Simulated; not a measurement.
# A failed many-body run on Bi2C3N6 (R32)

A first try at the G0W0 gap of Bi2C3N6 (R32), what the program said, and an input that works.

Program: an electronic-structure code. Level of theory: G0W0 on PBE, plane waves, PAW; PAW set soft_1. Results are calculated unless marked as measured.

## Step 1: The starting structure

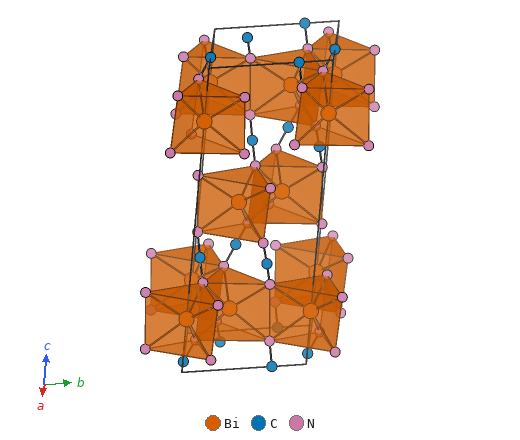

Start, viewed slightly off an axis; bismuth orange, carbon blue, nitrogen pink. This picture shows the conventional cell, with its axes. Some periodic images of atoms are drawn too.

As a file:

```cif
data_structure
_symmetry_space_group_name_H-M 'P 1'
_symmetry_Int_Tables_number 1
_cell_length_a 6.4203
_cell_length_b 6.4203
_cell_length_c 6.4203
_cell_angle_alpha 63.622
_cell_angle_beta 63.622
_cell_angle_gamma 63.622
_cell_volume 202.10
loop_
_atom_site_label
_atom_site_type_symbol
_atom_site_fract_x
_atom_site_fract_y
_atom_site_fract_z
_atom_site_occupancy
Bi1 Bi 0.17492 0.17492 0.17492 1
Bi2 Bi 0.82508 0.82508 0.82508 1
C3 C 0.00000 0.72460 0.27540 1
C4 C 0.72460 0.27540 0.00000 1
C5 C 0.27540 0.00000 0.72460 1
N6 N 0.38835 0.99202 0.84259 1
N7 N 0.99202 0.84259 0.38835 1
N8 N 0.84259 0.38835 0.99202 1
N9 N 0.15741 0.00798 0.61165 1
N10 N 0.61165 0.15741 0.00798 1
N11 N 0.00798 0.61165 0.15741 1
```

The cell and positions are those that the Materials Project relaxed with its own functionals (PBE, PBE+U or r2SCAN), kept fixed. Spin-orbit coupling is left out unless a step names it.

## Step 2: First try

The input, input.yaml:

```yaml
crystal:
  lattice:
    - [3.3842464878, 1.9538956208, 5.0940350304]
    - [-3.3842464878, 1.9538956208, 5.0940350304]
    - [0.0, -3.9077912415, 5.0940350304]
  atoms:
    - { symbol: Bi, position: [0.17491781, 0.17491781, 0.17491781] }
    - { symbol: Bi, position: [0.82508219, 0.82508219, 0.82508219] }
    - { symbol: C, position: [0.0, 0.72460066, 0.27539934] }
    - { symbol: C, position: [0.72460066, 0.27539934, 0.0] }
    - { symbol: C, position: [0.27539934, 0.0, 0.72460066] }
    - { symbol: "N", position: [0.38835078, 0.99201894, 0.84259242] }
    - { symbol: "N", position: [0.99201894, 0.84259242, 0.38835078] }
    - { symbol: "N", position: [0.84259242, 0.38835078, 0.99201894] }
    - { symbol: "N", position: [0.15740758, 0.00798106, 0.61164922] }
    - { symbol: "N", position: [0.61164922, 0.15740758, 0.00798106] }
    - { symbol: "N", position: [0.00798106, 0.61164922, 0.15740758] }
kpoints:
  mp_grid: { grid: [2, 2, 2] }
hamiltonian:
  xc: pbe
  pseudopotentials: { kind: paw, paw: { folder: soft_1 } }
scf:
  occupations: { method: fixed }
gw:
  n_empty_bands: 213
  ecut_chi: 2
  qp_bands: [v3, c3]
  qp_kpoints: band_edges
  screening: { model: contour_deformation }
```

Launch:

```console
$ dft run input.yaml --threads 2 --pin off --max-ram 92160MiB --backend cuda --events-out ev --progress --plain --runs-dir out --devices 1 --max-vram 13GiB
```

Numbers of over 12 decimals in the logs are rounded to 6 here.

Output:

```text
GPUs: using 1 of 1 available (devices: 1).
Engine: dft, x86_64-unknown-linux-gnu
Pseudopotentials: kind: paw
Pseudopotential: Bi, paw, valence charge 15, recommended cutoff 420 eV (normal), soft_1/Bi.paw
Pseudopotential: C, paw, valence charge 4, recommended cutoff 420 eV (normal), soft_1/C.paw
Pseudopotential: N, paw, valence charge 5, recommended cutoff 420 eV (normal), soft_1/N.paw
Functional definition: PBE
  parameter kappa = 0.804
  parameter beta = 0.066725
  exchange = pbe_x(kappa = kappa, mu = beta*pi^2/3)
  correlation = pbe_c(beta = beta)
device memory: the entry about to start is reckoned to put 2.3 GiB on a device that reports 49.0 GiB free (of which the cap on the GPU budget leaves the run 13.0 GiB)
GPU FFT provider: cuFFT
GPU libraries: cuBLAS 13.8.2, cuFFT 12.4.0, cuSOLVER 12.3.4
Crystal: 11 atoms, lattice volume = 202.105 Å³
Basis set: ecut = 420 eV, 3959 PW (Γ)
Bands: 47, of which v1, the nominal top of the filled ones, is band 36 counted from 1 (35 counted from 0)
Symmetry: 6 space group operations
Space group: R32 (ITA 155), of the structure as read, at distance tolerance 5.9e-5 Å
k-points: 4 of 8
Non-local potential: Bi, projectors of the file, l = 0: 2, l = 1: 2, l = 2: 2, l = 3: 1
Non-local potential: C, projectors of the file, l = 0: 2, l = 1: 2, l = 2: 1
Non-local potential: N, projectors of the file, l = 0: 2, l = 1: 2, l = 2: 1
PAW form: soft (Blöchl's): semilocal exchange-correlation on the pseudo side does not see the compensation charge
PAW one-centre angular grid: Bi, 590 points (default); XC on 64 Gauss nodes
PAW one-centre angular grid: C, 110 points (default); XC on 64 Gauss nodes
PAW one-centre angular grid: N, 110 points (default); XC on 64 Gauss nodes
Initial density: superposition of atomic densities (chi_scale 0.1, normalization cell, long waves kept (reshape's long-wave potential 0.07 eV rms))
Initial wavefunctions: pseudopotential atomic-orbital guess
GPU buffer pool allocated for 91125 grid points (all kernels)
GPU transforms: local potential and band sums: pruned to the plane-wave sphere, on 45×45×45
Functional: x = pbe(κ = 0.804, μ = 0.219515), c = pbe(β = 0.066725)
SCF iter   1: F=—  HF=-27857.756828 eV  |F-HF|=—  |Δ(HF+E_count)|=         —  Δρ=9.23e-2  dr2=1.83e1  ethr=3.10e-3  ⟨swp⟩=5.0  Hψ=697  notcnv=0  defer=35
preconditioner: auto → Resta (q_TF=auto, 2.297 Å⁻¹)  ε∞=2.7  [insulator: Δε(μ)=3.113 eV  Ē_g=16.990 eV  n_scr=50 (ndim 8)  ℏωp=22.2 eV  f_vac=0.173  ε∞_Penn≈2.7]
SCF iter   2: F=—  HF=-27852.688545 eV  |F-HF|=—  |Δ(HF+E_count)|=    5.07e0  Δρ=3.87e-2  dr2=1.82e0  ethr=3.10e-3  ⟨swp⟩=3.5  Hψ=416  notcnv=0  defer=34
SCF iter   3: F=—  HF=-27852.301832 eV  |F-HF|=—  |Δ(HF+E_count)|=   3.87e-1  Δρ=1.63e-2  dr2=4.62e-1  ethr=2.53e-3  ⟨swp⟩=2.0  Hψ=272  notcnv=0  defer=34
SCF iter   4: F=—  HF=-27852.234189 eV  |F-HF|=—  |Δ(HF+E_count)|=   6.76e-2  Δρ=4.35e-3  dr2=3.57e-2  ethr=6.41e-4  ⟨swp⟩=3.0  Hψ=373  notcnv=0  defer=35
SCF iter   5: F=—  HF=-27852.239659 eV  |F-HF|=—  |Δ(HF+E_count)|=   5.47e-3  Δρ=1.07e-3  dr2=3.73e-3  ethr=4.96e-5  ⟨swp⟩=2.5  Hψ=260  notcnv=0  defer=35
SCF iter   6: F=—  HF=-27852.242453 eV  |F-HF|=—  |Δ(HF+E_count)|=   2.79e-3  Δρ=2.81e-4  dr2=3.00e-4  ethr=5.18e-6  ⟨swp⟩=2.0  Hψ=238  notcnv=0  defer=35
SCF iter   7: F=—  HF=-27852.242711 eV  |F-HF|=—  |Δ(HF+E_count)|=   2.59e-4  Δρ=6.62e-5  dr2=1.37e-5  ethr=4.16e-7  ⟨swp⟩=2.0  Hψ=268  notcnv=0  defer=35
SCF iter   8: F=—  HF=-27852.242722 eV  |F-HF|=—  |Δ(HF+E_count)|=   1.03e-5  Δρ=1.81e-5  dr2=5.90e-7  ethr=1.90e-8  ⟨swp⟩=3.0  Hψ=332  notcnv=0  defer=22
SCF iter   9: F=-27852.242722 eV  HF=-27852.242722 eV  |F-HF|=5.96e-8  |Δ(HF+E_count)|=   3.22e-7  Δρ=3.01e-6  dr2=3.03e-8  ethr=1.39e-10  ⟨swp⟩=11.8  Hψ=857  notcnv=0
SCF 1 converged in 9 iterations: F = -27852.242722 eV  dr2 = 3.03e-8
[...]
device memory: the entry about to start is reckoned to put 2.9 GiB on a device that reports 49.2 GiB free (of which the cap on the GPU budget leaves the run 13.0 GiB)
NSCF: frozen V_eff on 4 k-points
[...]
device memory: the entry about to start is reckoned to put 2.9 GiB on a device that reports 48.3 GiB free (of which the cap on the GPU budget leaves the run 13.0 GiB)
NSCF: frozen V_eff on 4 k-points
G₀W₀ screening: q 1/4
[... further progress lines ...]
device memory: the entry about to start is reckoned to put 1.0 GiB on a device that reports 44.7 GiB free (of which the cap on the GPU budget leaves the run 13.0 GiB)
NSCF: frozen V_eff on 1 k-points
device memory: the entry about to start is reckoned to put 1.0 GiB on a device that reports 44.7 GiB free (of which the cap on the GPU budget leaves the run 13.0 GiB)
NSCF: frozen V_eff on 1 k-points
device memory: the entry about to start is reckoned to put 1.0 GiB on a device that reports 44.7 GiB free (of which the cap on the GPU budget leaves the run 13.0 GiB)
NSCF: frozen V_eff on 1 k-points
SCF converged after 9 iterations
Free energy (F): -27852.242722 eV
Harris-Foulkes:  -27852.242722 eV  (|F-HF|=5.96e-8)
Internal energy: -27852.242722 eV  (E = F + TS)
E sigma→0 (E₀):  -27852.242722 eV
Fermi energy:    4.171539 eV
--- Per-component energies (eV) ---
  E_band       = -553.560499
  E_kinetic    = 1522.357419
  E_local      = -6264.894120  (includes V_loc(G=0)·N_el)
  E_nonlocal   = 1104.797566
  E_hartree    = 2341.644048
  E_xc         = -793.949538
  E_vxc        = -876.561319  (∫ρ·V_xc dr)
  E_paw        = -22387.737002  (= ΣΔE_a)
  E_vpaw       = -722.551143  (= ΣTr[D̂ρ^β])
  E_aug_tail   = 0.005795  (compensation charges beyond the density's cutoff)
  E_ewald      = -3374.466889
  E_smearing   = -0.000000  (= −TS)
  E_closure    = -0.000000  (closes the sum)
  Σ components = -27852.242722   (vs F -27852.242722, Δ=0.00e0)
--- Band table (eV) ---
  k-point 0: bands = [... 32 lower, 2.3598, 3.3837, 3.3837, 4.1715, 7.1611, 7.2961, 7.2961, 7.7523, ... 7 higher]
  k-point 1: bands = [... 32 lower, 2.5413, 2.9832, 3.2995, 3.3265, 6.6980, 6.9124, 7.3446, 7.8139, ... 7 higher]
  k-point 2: bands = [... 32 lower, 2.5548, 2.8732, 3.2728, 3.6653, 6.3604, 6.7965, 7.2673, 7.8547, ... 7 higher]
  k-point 3: bands = [... 32 lower, 2.1694, 3.0040, 3.0040, 3.8700, 6.2962, 6.2962, 6.7387, 7.9708, ... 7 higher]
--- G₀W₀: contour deformation, 6 samples at zero and on the imaginary axis and 1 off it, 8 q-points, 213 empty bands' worth ---
  eigenvalues of the whole cell's RPA ε∞ on this k-mesh (on a slab, of 1 + 4πα/V) = 4.3239, 4.3239, 8.5091; static W/v taken at q = 0 is 0.182403
  bands read: the sum over 249 bands ends inside a degenerate multiplet in 1 slot, whose members it reads at an even weight; the widest, k=3: bands 249 to 250 (counted from 1) at 1/2 each
  gw.qp_kpoints: band_edges: 4 of 4 stored k-points solved, in 1 pass; an edge of the gap read off the rows below is read off those points alone
  `?` marks the rows in doubt; gw_qp.tsv's column doubts and the gw_qp event give each row's grounds
    ik  band        ε_KS         Σx   Σc(E_QP)       V_xc       Z   E_QP_lin       E_QP  E_QP is
     0    34      3.3837   -20.5689     2.4520   -17.3733  0.8411     2.6301     2.6402  root
     0    35      3.3837   -20.5689     2.4520   -17.3733  0.8411     2.6301     2.6402  root
     0    36      4.1715   -20.0487     1.9727   -17.9858  0.8497     4.0813     4.0814  root
     0    37      7.1611   -10.4563    -2.6043   -15.0828  0.8473     9.2885     9.1833  root ?
     0    38      7.2961   -10.3780    -2.7173   -14.8000  0.8413     9.0734     9.0009  root
     0    39      7.2961   -10.3780    -2.7173   -14.8000  0.8413     9.0734     9.0009  root
     1    34      2.9832   -19.8526     2.4139   -16.7351  0.8384     2.2699     2.2795  root
     1    35      3.2995   -20.2073     2.3832   -17.1618  0.8402     2.6290     2.6371  root
     1    36      3.3265   -20.0577     2.2027   -17.4448  0.8433     2.9135     2.9163  root
     1    37      6.6980   -10.0895    -2.5339   -14.3863  0.8489     8.5304     8.4609  root
     1    38      6.9124    -9.0823    -2.6668   -13.2542  0.8438     8.4695     8.4174  root
     1    39      7.3446   -10.4881    -2.6860   -15.0887  0.8445     9.3553     9.2592  root
     2    34      2.8732   -20.0369     2.3887   -16.9097  0.8402     2.1243     2.1347  root
     2    35      3.2728   -20.5181     2.4258   -17.3298  0.8409     2.4996     2.5104  root
     2    36      3.6653   -19.9767     2.3074   -17.1088  0.8424     3.0994     3.1048  root
[...]
3    35      3.0040   -20.3147     2.6348   -16.7386  0.8354     2.0437     2.0627  root
     3    36      3.8700   -20.0418     2.3062   -17.1674  0.8430     3.2963     3.3018  root
     3    37      6.2962    -9.7774    -2.4608   -13.8024  0.8484     7.9098     7.8604  root
     3    38      6.2962    -9.7774    -2.4608   -13.8024  0.8484     7.9098     7.8604  root
     3    39      6.7387    -8.9533    -2.5787   -12.9786  0.8488     8.2260     8.1852  root
```

Elapsed: 15 s, on 1 × NVIDIA H100 80GB HBM3 (shared by 6 runs) with 2 threads of AMD EPYC 7R13 (Zen 3), shared host; peak memory 1.1 GiB.

Q: What is the fault?

The run ended normally, though the input holds a fault or crude settings.

The fault: screening cutoff of a few eV. Such a cutoff keeps only a few plane waves in the dielectric matrix, so local fields and the Coulomb hole are lost.

It printed a gap of 3.78 eV, which is an artefact of the settings.

## Step 3: A better input

G0W0 replaces the xc potential by the self-energy, built once from these orbitals. Only a window of levels is corrected, while the sums run over the empty bands that the input names. This step takes PAW set soft_1 files.

input.yaml: that of step 2 with these lines changed.

```diff
@@ -25,4 +25,4 @@
 gw:
-  n_empty_bands: 213
-  ecut_chi: 2
+  n_empty_bands: 472
+  ecut_chi: 102
   qp_bands: [v3, c3]
```

Output:

```text
GPUs: using 1 of 1 available (devices: 1).
[...]
GPU FFT provider: cuFFT
GPU libraries: cuBLAS 13.8.2, cuFFT 12.4.0, cuSOLVER 12.3.4
Crystal: 11 atoms, lattice volume = 202.105 Å³
Basis set: ecut = 420 eV, 3959 PW (Γ)
Bands: 47, of which v1, the nominal top of the filled ones, is band 36 counted from 1 (35 counted from 0)
[... 1 set-up line as in the run before ...]
[...]
k-points: 4 of 8
[...]
GPU buffer pool allocated for 91125 grid points (all kernels)
[...]
SCF iter   1: F=—  HF=-27857.756828 eV  |F-HF|=—  |Δ(HF+E_count)|=         —  Δρ=9.23e-2  dr2=1.83e1  ethr=3.10e-3  ⟨swp⟩=5.0  Hψ=697  notcnv=0  defer=35
[...]
SCF iter   9: F=-27852.242722 eV  HF=-27852.242722 eV  |F-HF|=5.96e-8  |Δ(HF+E_count)|=   3.22e-7  Δρ=3.01e-6  dr2=3.03e-8  ethr=1.39e-10  ⟨swp⟩=11.8  Hψ=857  notcnv=0
SCF 1 converged in 9 iterations: F = -27852.242722 eV  dr2 = 3.03e-8
[...]
0    34      3.3837   -20.5689     2.8501   -17.3733  0.7175     3.0355     3.0383  root
     0    35      3.3837   -20.5689     2.8501   -17.3733  0.7175     3.0355     3.0383  root
     0    36      4.1715   -20.0487     1.8347   -17.9858  0.7398     3.9425     3.9434  root
     0    37      7.1611   -10.4563    -3.8201   -15.0828  0.7595     7.9811     7.9675  root
     0    38      7.2961   -10.3780    -3.7419   -14.8000  0.7577     7.9864     7.9762  root
     0    39      7.2961   -10.3780    -3.7419   -14.8000  0.7577     7.9864     7.9762  root
     1    34      2.9832   -19.8526     2.7074   -16.7351  0.7208     2.5687     2.5730  root
     1    35      3.2995   -20.2073     2.6565   -17.1618  0.7227     2.9068     2.9104  root
[...]
3    36      3.8700   -20.0418     2.5188   -17.1674  0.7267     3.5116     3.5143  root
     3    37      6.2962    -9.7774    -3.4554   -13.8024  0.7710     6.8713     6.8657  root
     3    38      6.2962    -9.7774    -3.4554   -13.8024  0.7710     6.8713     6.8657  root
     3    39      6.7387    -8.9533    -3.5977   -12.9786  0.7815     7.1693     7.1662  root
[key lines of the parts left out:]
SCF converged after 9 iterations
Free energy (F): -27852.242722 eV
Fermi energy:    4.171539 eV
```

It took 15 s on 1 × NVIDIA H100 80GB HBM3 (shared by 6 runs) with 2 threads; peak memory 1.4 GiB; 9.4 s of CPU time.

This step gave:

| Quantity | Value |
| --- | --- |
| bands summed | 508 |
| RPA ε∞ on this mesh (eigenvalues) | 3.708, 3.708, 7.547 |
| plane waves in the screening matrix | 489 |
| q-points in the mesh | 8 |
| G0W0 gap on the mesh | 2.922 eV |
| k of the valence top | 0, 0, 0 |
| k of the conduction bottom | -0.5, -0.5, -0.5 |
| starting gap on the mesh | 2.125 eV |
| Z at the valence top | 0.7398 |
| Z at the conduction bottom | 0.7710 |
| least direct G0W0 gap on the computed points | 3.351 eV |

The gap on the mesh goes from 2.12 eV to 2.92 eV, a correction of +0.80 eV. Between the two edge states, bare exchange in place of the xc potential would open the gap by 6.09 eV, and correlation takes back 5.29 eV.

## Step 4: What came out

- first try: converged after 15 s
- better run: G0W0 gap on the mesh 2.92 eV (2×2×2 mesh, 472 empty bands, screening to 102 eV, PAW set soft_1 files)

What this shows: The second run differs in: empty bands and screening cutoff (eV). Bands and cutoff are finite, so the gap is not at the basis limit. The miss can reach some tenths of an eV and take either sign; the mesh is an error of its own. The 2×2×2 mesh is coarse for this cell (its supercell is 13 Å along the shortest edge). The RPA ε∞ on it, from the PBE start, is 3.71 and 7.55; such meshes misread the long-range screening, most where the gap is narrow. Where an edge is built on 6p states of lead, bismuth or thallium, scalar-relativistic gaps usually stand too wide, by a few tenths to over one eV. The many-body steps are scalar-relativistic: spin-orbit coupling is not in them.

[Paths, hosts, dates, memory and timing lines, banners, echoed tables and standing remarks are left out of the program output.]

[Logs are printed without paths, hosts, clocks, repeated set-up lines and the standing remarks that a program may print on its own settings, such as how far it seeks lower states.]

[Runs of the session that timed out or met a known fault of the program may be left out.]

[Cells called generated may have been cut or substituted from an entry of the Crystallography Open Database or the Materials Project.]

[Hosts, paths, dates, database ids (printed as entryN), source tags and the programs' standing remarks are cut or masked in the printed files.]
